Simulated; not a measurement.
**WBr4: density, localisation and related maps**

```yaml
crystal:
  lattice:
    - [13.98647, 0.00000, 0.30428]
    - [0.00000, 6.87423, 0.00000]
    - [-5.85821, 0.00000, 7.00742]
  atoms:
    - { symbol: W, position: [0.00000, 0.69928, 0.00000] }
    - { symbol: W, position: [0.50000, 0.19928, 0.00000] }
    - { symbol: W, position: [0.00000, 0.30072, 0.00000] }
    - { symbol: W, position: [0.50000, 0.80072, 0.00000] }
    - { symbol: Br, position: [0.49200, 0.23685, 0.72499] }
    - { symbol: Br, position: [0.99200, 0.73685, 0.72499] }
    - { symbol: Br, position: [0.00800, 0.73685, 0.27501] }
    - { symbol: Br, position: [0.50800, 0.23685, 0.27501] }
    - { symbol: Br, position: [0.00800, 0.26315, 0.27501] }
    - { symbol: Br, position: [0.50800, 0.76315, 0.27501] }
    - { symbol: Br, position: [0.49200, 0.76315, 0.72499] }
    - { symbol: Br, position: [0.99200, 0.26315, 0.72499] }
    - { symbol: Br, position: [0.30654, 0.00000, 0.82311] }
    - { symbol: Br, position: [0.80654, 0.50000, 0.82311] }
    - { symbol: Br, position: [0.19346, 0.50000, 0.17689] }
    - { symbol: Br, position: [0.69346, 0.00000, 0.17689] }
    - { symbol: Br, position: [0.15919, 0.00000, 0.14565] }
    - { symbol: Br, position: [0.65919, 0.50000, 0.14565] }
    - { symbol: Br, position: [0.34081, 0.50000, 0.85435] }
    - { symbol: Br, position: [0.84081, 0.00000, 0.85435] }
```

Space group C2/m; a structure from a database of computed crystals, not necessarily the ambient phase; started from the database_12 prototype, which need not be the ambient phase.

The calculation used an electronic-structure code, DFT PBE, scalar-relativistic, plane waves, PAW.

In a PAW calculation such maps are meaningful between the atoms, not at the nuclei.

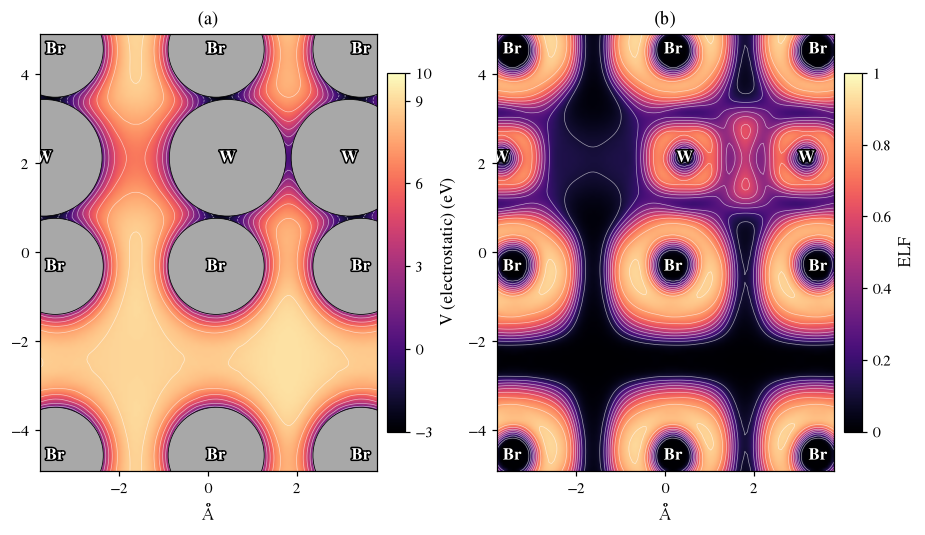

Figure 1. (a) electrostatic potential (local pseudopotential plus Hartree) felt by an electron; (b) ELF on the (100) plane of the conventional cell. Grey discs cover the atomic cores in the potential map.

Interpret the plot.

The section cuts through W and Br sites.
W–Br (2.46 Å): the ELF is about 0.45 at the midpoint.
W–W (2.74 Å): the ELF reaches about 0.55 near the midpoint.
The features right at W lie inside the PAW spheres, where the map follows smoothed inner orbitals and isn't to be read closely.
Outside the cores the potential energy rises away from the atoms and is highest about 2.5 Å from the nearest atoms; its zero is arbitrary.

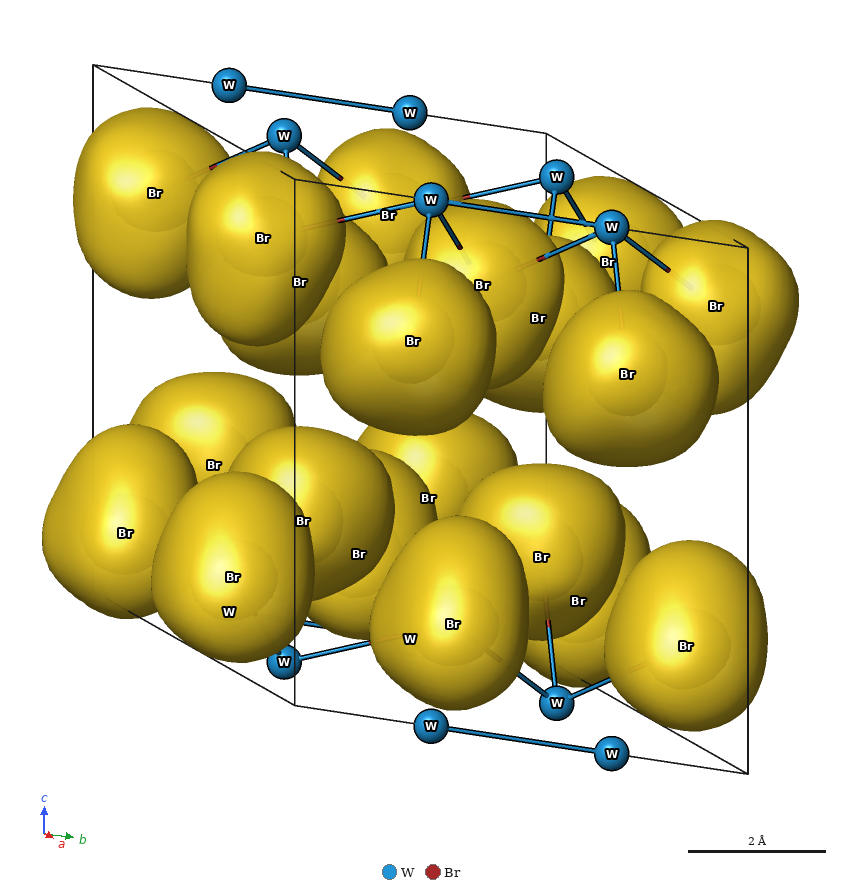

Figure 2. Isosurface of the electron localisation function at 0.7 (yellow), seen at an oblique angle. Core shells and regions of very low density are left out. Sticks mark near contacts.

Where are the electrons localised?

At this value the surface marks out 16 regions wrapped around Br (the valence shell of each), counted in one cell of 20 atoms. Regions shared between cells count once.

Metal or insulator at this level of theory?

It is gapped, with a Kohn–Sham gap of 0.26 eV on the k-point mesh (the band edges may lie off the mesh, which would make the gap smaller).

Cost: the PBE cell relaxation behind this (10 atoms in its input) took 34 min of wall time on one thread of Intel Xeon Platinum 8259CL (Skylake/Cascade Lake), with a peak memory of 1.2 GiB. Launch command: `dft run input.yaml --threads 1 --pin off --max-ram 2560MiB --backend cpu --events-out ev --progress --plain --runs-dir out`. The host was shared with other jobs. The program was a development build.
